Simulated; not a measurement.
## V_O in ThSiO4 (I4_1/amd), charge 0

One charge state (0) of a vacancy in ThSiO4 (I4_1/amd), run in a cell of 96 host atoms with 1 O taken out.

Method: plane-wave PAW DFT, PBEsol; relaxation and single points of a defect supercell.

## (1) Starting point

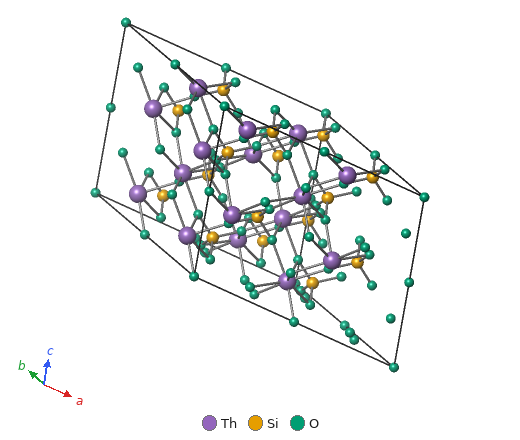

The cell as given, slightly off an axis (thorium purple, silicon orange, oxygen teal). Bonds to atoms that aren't drawn are left out. Some periodic images of atoms are drawn too.

The cell holds 95 atoms: 16 Th, 16 Si and 63 O. Cell: a = 11.891 Å, b = 11.891 Å, c = 11.891 Å, α = 106.3°, β = 106.3°, γ = 116.0°. It derives from ThSiO4 (space group I4_1/amd). Nearest the centre at fractional (0.583, 0.672, 0.589): Si87 at 1.64 Å, Th86 at 2.36 Å, Th85 at 2.45 Å, O56 at 2.53 Å, O9 at 2.76 Å, O72 at 2.76 Å, O94 at 2.82 Å, O79 at 3.06 Å.

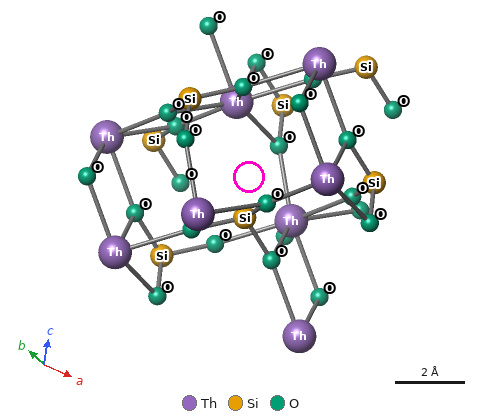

The atoms within 5 Å of the centre. A ring marks the centre wherever it is empty.

The host's dielectric constants go in as inputs: (3.70, 3.70, 3.93) for the electrons alone, (13.49, 13.49, 12.00) with the ions, computed on the host (DFPT, PBEsol).

The cell's shortest repeat is 11.9 Å.

## (2) Relaxing the atoms, PBEsol

Each atom starts 0.05 Å or so off its site in a random direction: a symmetric start keeps its symmetry, and would miss off-centre moves and Jahn–Teller distortions. Forces are taken at the zone centre alone.

File q0.relax/input.yaml:

```yaml
crystal:
  lattice:
    - [-3.56516472, 3.56516472, 3.15100378]
    - [3.56516472, -3.56516472, 3.15100378]
    - [3.56516472, 3.56516472, -3.15100378]
  atoms:
    - { symbol: Th, position: [0.5, 0.5, 0.0] }
    - { symbol: Th, position: [0.25, 0.75, 0.5] }
    - { symbol: Si, position: [0.0, 0.0, 0.0] }
    - { symbol: Si, position: [0.75, 0.25, 0.5] }
    - { symbol: O, position: [0.166937, 0.344175, 0.177237] }
    - { symbol: O, position: [0.7397, 0.416937, 0.322763] }
    - { symbol: O, position: [0.094175, 0.416937, 0.677237] }
    - { symbol: O, position: [0.166937, 0.9897, 0.822763] }
    - { symbol: O, position: [0.655825, 0.833063, 0.822763] }
    - { symbol: O, position: [0.583063, 0.2603, 0.677237] }
    - { symbol: O, position: [0.583063, 0.905825, 0.322763] }
    - { symbol: O, position: [0.0103, 0.833063, 0.177237] }
  supercell: [2, 2, 2]
  defects: [{ vacancy: 88 }]
basis:
  ecutwfc: 420
  xc_grid: 2
hamiltonian:
  xc: pbesol
  pseudopotentials: { kind: paw, paw: { folder: soft_1 }, xc_functional: pbe }
kpoints:
  mp_grid: { grid: [1, 1, 1] }
scf:
  occupations: { method: fixed }
  max_iter: 100
output:
  forces: true
  charged_corrections:
    epsilon: [3.7, 3.7, 3.93]
    static_epsilon: [13.49, 13.49, 12.0]
    defect_position: [0.583469, 0.672088, 0.588619]
relax:
  f_tol: 0.02
  max_steps: 60
  random_displacement: { amplitude: 0.05, seed: 700 }
checkpoint:
  write: "../q0.relax.run"
  compress: false
  write_wavefunctions: true
  write_every: 100000
```

Launch:

```
$ dft run input.yaml --threads 4 --pin off --max-ram 17899MiB --backend cpu --events-out ev --progress --plain --runs-dir out
```

Numbers of over 12 decimals in the logs are rounded to 6 here.

The program printed:

```text
[... repeated set-up lines and file paths are left out, and long positions are rounded to six places ...]
Engine: dft, aarch64-unknown-linux-gnu
Pseudopotentials: kind: paw
Pseudopotential: Th, paw, valence charge 12, recommended cutoff 420 eV (normal), soft_1/Th.paw
Pseudopotential: Si, paw, valence charge 4, recommended cutoff 420 eV (normal), soft_1/Si.paw
Pseudopotential: O, paw, valence charge 6, recommended cutoff 420 eV (normal), soft_1/O.paw
Functional definition: PBEsol
  exchange = pbesol_x
  correlation = pbesol_c
Crystal: 95 atoms, lattice volume = 1281.617 Å³
Basis set: ecut = 420 eV, 25017 PW (Γ), exchange–correlation on 160×160×160 points (8 copies of the dense FFT grid, shifted against one another)
Bands: 412, of which v1, the nominal top of the filled ones, is band 317 counted from 1 (316 counted from 0)
Symmetry: 1 space group operations
k-points: 1
Non-local potential: Th, projectors of the file, l = 0: 3, l = 1: 2, l = 2: 2, l = 3: 3
Non-local potential: Si, projectors of the file, l = 0: 2, l = 1: 2, l = 2: 1
Non-local potential: O, projectors of the file, l = 0: 2, l = 1: 2, l = 2: 1
PAW form: soft (Blöchl's): semilocal exchange-correlation on the pseudo side does not see the compensation charge
PAW frozen core: Th, regenerated for the run's functional, and the local potential with it (the file was generated under x = pbe(κ = 0.804, μ = 0.219515), c = pbe(β = 0.066725))
PAW frozen core: Si, regenerated for the run's functional, and the local potential with it (the file was generated under x = pbe(κ = 0.804, μ = 0.219515), c = pbe(β = 0.066725))
PAW frozen core: O, regenerated for the run's functional, and the local potential with it (the file was generated under x = pbe(κ = 0.804, μ = 0.219515), c = pbe(β = 0.066725))
PAW one-centre angular grid: Th, 590 points (default); XC on 64 Gauss nodes
PAW one-centre angular grid: Si, 110 points (default); XC on 64 Gauss nodes
PAW one-centre angular grid: O, 110 points (default); XC on 64 Gauss nodes
Initial density: superposition of atomic densities (chi_scale 0.1, normalization cell, long waves kept (reshape's long-wave potential 0.16 eV rms))
Initial wavefunctions: pseudopotential atomic-orbital guess
Functional: x = pbesol(κ = 0.804, μ = 0.123457), c = pbesol(β = 0.046)
SCF iter   1: F=—  HF=-254447.356135 eV  |F-HF|=—  |Δ(HF+E_count)|=         —  Δρ=6.51e-2  dr2=9.34e1  ethr=3.10e-3  ⟨swp⟩=4.0  Hψ=1321  notcnv=0  defer=91
preconditioner: auto → Resta (q_TF=auto, 2.426 Å⁻¹)  ε∞=5.6  [insulator: Δε(μ)=1.574 eV  Ē_g=11.884 eV  n_scr=312 (ndim 8)  ℏωp=25.4 eV  f_vac=0.000  ε∞_Penn≈5.6]
SCF iter   2: F=—  HF=-254427.647266 eV  |F-HF|=—  |Δ(HF+E_count)|=    1.97e1  Δρ=3.49e-2  dr2=2.45e1  ethr=3.10e-3  ⟨swp⟩=5.0  Hψ=766  notcnv=0  defer=88
SCF iter   3: F=—  HF=-254422.130969 eV  |F-HF|=—  |Δ(HF+E_count)|=    5.52e0  Δρ=1.15e-2  dr2=2.17e0  ethr=3.10e-3  ⟨swp⟩=8.0  Hψ=575  notcnv=0  defer=87
SCF iter   4: F=—  HF=-254421.877202 eV  |F-HF|=—  |Δ(HF+E_count)|=   2.54e-1  Δρ=5.23e-3  dr2=3.27e-1  ethr=3.43e-4  ⟨swp⟩=4.0  Hψ=1050  notcnv=0  defer=89
SCF iter   5: F=—  HF=-254421.910733 eV  |F-HF|=—  |Δ(HF+E_count)|=   3.35e-2  Δρ=1.38e-3  dr2=3.66e-2  ethr=5.16e-5  ⟨swp⟩=5.0  Hψ=619  notcnv=0  defer=93
SCF iter   6: F=—  HF=-254421.927941 eV  |F-HF|=—  |Δ(HF+E_count)|=   1.72e-2  Δρ=6.47e-4  dr2=4.91e-3  ethr=5.77e-6  ⟨swp⟩=3.0  Hψ=587  notcnv=0  defer=93
SCF iter   7: F=—  HF=-254421.932231 eV  |F-HF|=—  |Δ(HF+E_count)|=   4.29e-3  Δρ=4.21e-4  dr2=1.80e-3  ethr=7.74e-7  ⟨swp⟩=2.0  Hψ=715  notcnv=0  defer=93
SCF iter   8: F=—  HF=-254421.932125 eV  |F-HF|=—  |Δ(HF+E_count)|=   1.05e-4  Δρ=6.23e-5  dr2=5.72e-5  ethr=2.84e-7  ⟨swp⟩=2.0  Hψ=602  notcnv=0  defer=93
SCF iter   9: F=-254421.932197 eV  HF=-254421.932196 eV  |F-HF|=1.70e-6  |Δ(HF+E_count)|=   7.01e-5  Δρ=2.33e-5  dr2=6.54e-6  ethr=1.58e-9  ⟨swp⟩=6.0  Hψ=1353  notcnv=0
SCF 1 converged in 9 iterations: F = -254421.932197 eV  dr2 = 6.54e-6
  greatest PAW one-centre occupation: 0.981 electrons in one spin orbital (limit 2), on the Th atom at site 36 (counted from 0), in its partial waves of l = 0
relax step   1: F+E_penalty+E_count = -254421.93219724 eV  Δ(F+E_penalty+E_count) = +0.000e0 eV  max|allowed force component| = 3.177e0 eV/Å  Δτ_max = 0.0000 Å  (9 SCF iters, dr2 threshold 1.00e-5 eV, accepted)
[... the SCF cycles and remarks between the steps are left out from here to the last step ...]
relax step   2: F+E_penalty+E_count = -254422.84967331 eV  Δ(F+E_penalty+E_count) = -9.175e-1 eV  max|allowed force component| = 2.386e0 eV/Å  Δτ_max = 0.1932 Å  (7 SCF iters, dr2 threshold 1.00e-4 eV, accepted)
relax step   3: F+E_penalty+E_count = -254424.40366587 eV  Δ(F+E_penalty+E_count) = -1.554e0 eV  max|allowed force component| = 5.883e-1 eV/Å  Δτ_max = 0.1273 Å  (6 SCF iters, dr2 threshold 1.00e-4 eV, accepted)
relax step   4: F+E_penalty+E_count = -254424.46370401 eV  Δ(F+E_penalty+E_count) = -6.004e-2 eV  max|allowed force component| = 1.473e-1 eV/Å  Δτ_max = 0.1081 Å  (5 SCF iters, dr2 threshold 2.16e-5 eV, accepted)
relax step   5: F+E_penalty+E_count = -254424.47062275 eV  Δ(F+E_penalty+E_count) = -6.919e-3 eV  max|allowed force component| = 6.621e-2 eV/Å  Δτ_max = 0.0346 Å  (5 SCF iters, dr2 threshold 1.36e-6 eV, accepted)
SCF iter   1: F=—  HF=-254424.469387 eV  |F-HF|=—  |Δ(HF+E_count)|=         —  Δρ=3.53e-4  dr2=1.12e-3  ethr=1.47e-6  ⟨swp⟩=5.0  Hψ=816  notcnv=0  defer=93
SCF iter   2: F=—  HF=-254424.469201 eV  |F-HF|=—  |Δ(HF+E_count)|=   1.86e-4  Δρ=1.97e-4  dr2=3.53e-4  ethr=1.77e-7  ⟨swp⟩=2.0  Hψ=563  notcnv=0  defer=90
SCF iter   3: F=—  HF=-254424.469153 eV  |F-HF|=—  |Δ(HF+E_count)|=   4.81e-5  Δρ=8.40e-5  dr2=6.87e-5  ethr=5.57e-8  ⟨swp⟩=2.0  Hψ=594  notcnv=0  defer=85
SCF iter   4: F=—  HF=-254424.471784 eV  |F-HF|=—  |Δ(HF+E_count)|=   2.63e-3  Δρ=1.57e-5  dr2=2.52e-6  ethr=1.08e-8  ⟨swp⟩=2.0  Hψ=606  notcnv=0  defer=84
SCF iter   5: F=—  HF=-254424.471784 eV  |F-HF|=—  |Δ(HF+E_count)|=   9.31e-7  Δρ=4.18e-6  dr2=2.51e-7  ethr=3.98e-10  ⟨swp⟩=2.0  Hψ=571  notcnv=0  defer=84
SCF iter   6: F=-254424.471785 eV  HF=-254424.471785 eV  |F-HF|=2.35e-8  |Δ(HF+E_count)|=   1.00e-7  Δρ=2.36e-6  dr2=5.89e-8  ethr=1.58e-11  ⟨swp⟩=4.0  Hψ=1240  notcnv=0
SCF 6 converged in 6 iterations: F = -254424.471785 eV  dr2 = 5.89e-8
relax step   6: F+E_penalty+E_count = -254424.47178451 eV  Δ(F+E_penalty+E_count) = -1.162e-3 eV  max|allowed force component| = 1.252e-2 eV/Å  Δτ_max = 0.0091 Å  (6 SCF iters, accepted)
NSCF: frozen V_eff on 1 k-points
the band table was solved once a step of the walk had ended and its energy, with any forces and stress, was formed, with the checks that follow a solve (1872 applications of the Hamiltonian). They found nothing against the state; [...]
SCF converged after 6 iterations
Free energy (F): -254424.471785 eV
Harris-Foulkes:  -254424.471785 eV  (|F-HF|=2.35e-8)
Internal energy: -254424.471785 eV  (E = F + TS)
E sigma→0 (E₀):  -254424.471785 eV
Fermi energy:    9.337558 eV
--- Per-component energies (eV) ---
  E_band       = -834.450123
  E_kinetic    = 15007.493742
  E_local      = -30547.115197  (includes V_loc(G=0)·N_el)
  E_nonlocal   = 6065.658698
  E_hartree    = 10798.421322
  E_xc         = -14901.651043
  E_vxc        = -9412.025900  (∫ρ·V_xc dr)
  E_paw        = -204629.087342  (= ΣΔE_a)
  E_vpaw       = -3545.340469  (= ΣTr[D̂ρ^β])
  E_aug_tail   = 0.049452  (compensation charges beyond the density's cutoff)
  E_ewald      = -36223.163234
  E_core_change = 4.921818  (= ΣΔE_core)
  E_smearing   = -0.000000  (= −TS)
  E_closure    = 0.000000  (closes the sum)
  Σ components = -254424.471785   (vs F -254424.471785, Δ=0.00e0)
--- Forces (eV/Å), atoms counted from 1 ---
  atom   1  Th     0.00025038    -0.00049622     0.00001132
  atom   2  Th     0.00041366    -0.00191772     0.00065453
  [... 6 atoms left out ...]
  atom   9  O      0.00232507     0.00313342     0.00409424
  [... 32 atoms left out ...]
  atom  42  O     -0.00082146     0.00024111     0.00155062
  [... 13 atoms left out ...]
  atom  56  O      0.00549682     0.00097871    -0.00745968
  [... 15 atoms left out ...]
  atom  72  O      0.00132243    -0.00251825     0.00490714
  [... 6 atoms left out ...]
  atom  79  O     -0.00048727     0.00357166    -0.00223366
  [... 5 atoms left out ...]
  atom  85  Th    -0.00100932     0.00180299     0.01015049
  atom  86  Th     0.00164898     0.00012685     0.00174985
  atom  87  Si    -0.01251773    -0.00044041    -0.00636834
  [... 2 atoms left out ...]
  atom  90  O     -0.00094005    -0.00069629     0.00132448
  [... 3 atoms left out ...]
  atom  94  O     -0.00560775    -0.00088279    -0.00074223
  [... 1 atom left out ...]
  max |Σ_I F_I| component: 2.44e-5 eV/Å
--- Band table (eV) ---
  k-point 0: bands = ["-29.1544", "-29.0023", "-28.9894", "-28.9843", [... 404 left out ...] "13.6830", "13.6920", "13.7063", "13.7073"]
--- Relaxed structure (6 steps of the walk, 6 accepted, 0 SCFs on fresh bases) ---
  F+E_penalty+E_count = -254424.47178451 eV   max|allowed force component| = 1.252e-2 eV/Å
  atoms:
    - { symbol: Th, position: [0.249583, 0.250169, 0.000579] }
    - { symbol: Th, position: [0.126837, 0.375689, 0.252312] }
    [... 6 atoms left out ...]
    - { symbol: O, position: [0.328663, 0.419565, 0.413936] }
    [... 32 atoms left out ...]
    - { symbol: O, position: [0.371244, 0.708207, 0.660894] }
    [... 13 atoms left out ...]
    - { symbol: O, position: [0.584842, 0.500375, 0.415666] }
    [... 15 atoms left out ...]
    - { symbol: O, position: [0.505776, 0.419571, 0.591076] }
    [... 6 atoms left out ...]
    - { symbol: O, position: [0.547485, 0.710299, 0.341908] }
    [... 5 atoms left out ...]
    - { symbol: Th, position: [0.750990, 0.748412, 0.497568] }
    - { symbol: Th, position: [0.624079, 0.876219, 0.752342] }
    - { symbol: Si, position: [0.507232, 0.520957, 0.513889] }
    [... 2 atoms left out ...]
    - { symbol: O, position: [0.547506, 0.708188, 0.837143] }
    [... 3 atoms left out ...]
    - { symbol: O, position: [0.787005, 0.947545, 0.660770] }
    [... 1 atom left out ...]
```

The job ended after 77 s (4 threads of Arm Neoverse V1, shared host; peak memory 1.9 GiB; 4.9 min of CPU time).

Step by step:

| step | energy less that of the first step (eV) | largest force component (eV/Å) |
| --- | --- | --- |
| 1 | 0.0000 | 3.1769 |
| 2 | -0.9175 | 2.3863 |
| 3 | -2.4715 | 0.5883 |
| 4 | -2.5315 | 0.1473 |
| 5 | -2.5384 | 0.0662 |
| 6 | -2.5396 | 0.0125 |

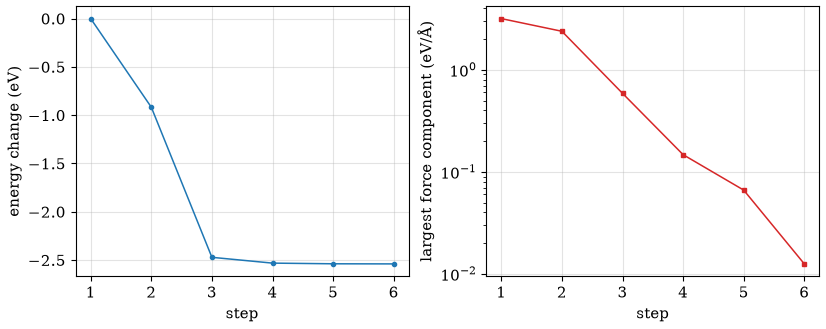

Energy and largest force along the relaxation.

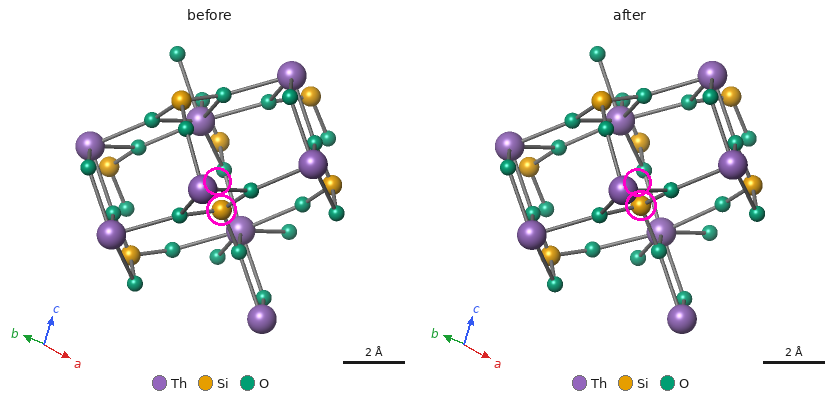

Before and after: the atoms that start within 5 Å of the centre. Si87, which moves most, is ringed if it is among them. A ring with no atom in it marks the empty centre.

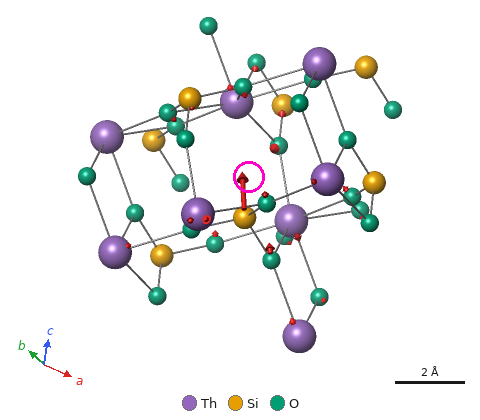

Displacements in the relaxation from the typed sites near the centre, exaggerated, the mean shift taken out; the longest in the cell stands for 0.21 Å. A ring marks the centre wherever it is empty.

The atoms that moved most (Å, from the sites as typed, ahead of the random displacement, the mean shift of all atoms taken out):

| atom | dx | dy | dz | length |
| --- | --- | --- | --- | --- |
| Si87 | 0.192 | 0.000 | 0.091 | 0.212 |
| O94 | -0.015 | 0.000 | -0.057 | 0.059 |
| O56 | 0.055 | 0.000 | 0.018 | 0.058 |
| Th13 | -0.014 | 0.000 | 0.049 | 0.051 |
| Th85 | -0.041 | 0.000 | 0.013 | 0.043 |
| O66 | -0.032 | 0.002 | -0.025 | 0.040 |
| O19 | -0.031 | -0.002 | -0.025 | 0.040 |
| Si64 | -0.029 | 0.000 | -0.026 | 0.039 |

The largest force component ends at 0.0125 eV/Å, within the tolerance of 0.02 eV/Å. The energy fell by 2.54 eV, counted from the randomly displaced start.

The atoms nearest to the centre after the run:

| atom | distance (Å) |
| --- | --- |
| Si87 | 1.436 |
| Th86 | 2.389 |
| O56 | 2.467 |
| Th85 | 2.479 |
| O9 | 2.738 |
| O72 | 2.739 |
| O94 | 2.762 |
| O79 | 3.035 |
| O89 | 3.036 |
| O42 | 3.042 |
| O90 | 3.043 |

(Continued in part 2 of 2.)

[Logs are printed without paths, hosts, clocks, repeated set-up lines and the standing remarks that a program may print on its own settings, such as how far it seeks lower states.]

[Hosts, paths, dates, database ids (printed as entryN), source tags and the programs' standing remarks are cut or masked in the printed files.]

[A defect's name tells the site on which it was built; relaxed atoms can leave that site.]

[For some hosts the program warned that the k-mesh of the response run may be too coarse for force constants and the static dielectric constant; such warnings are not shown here.]
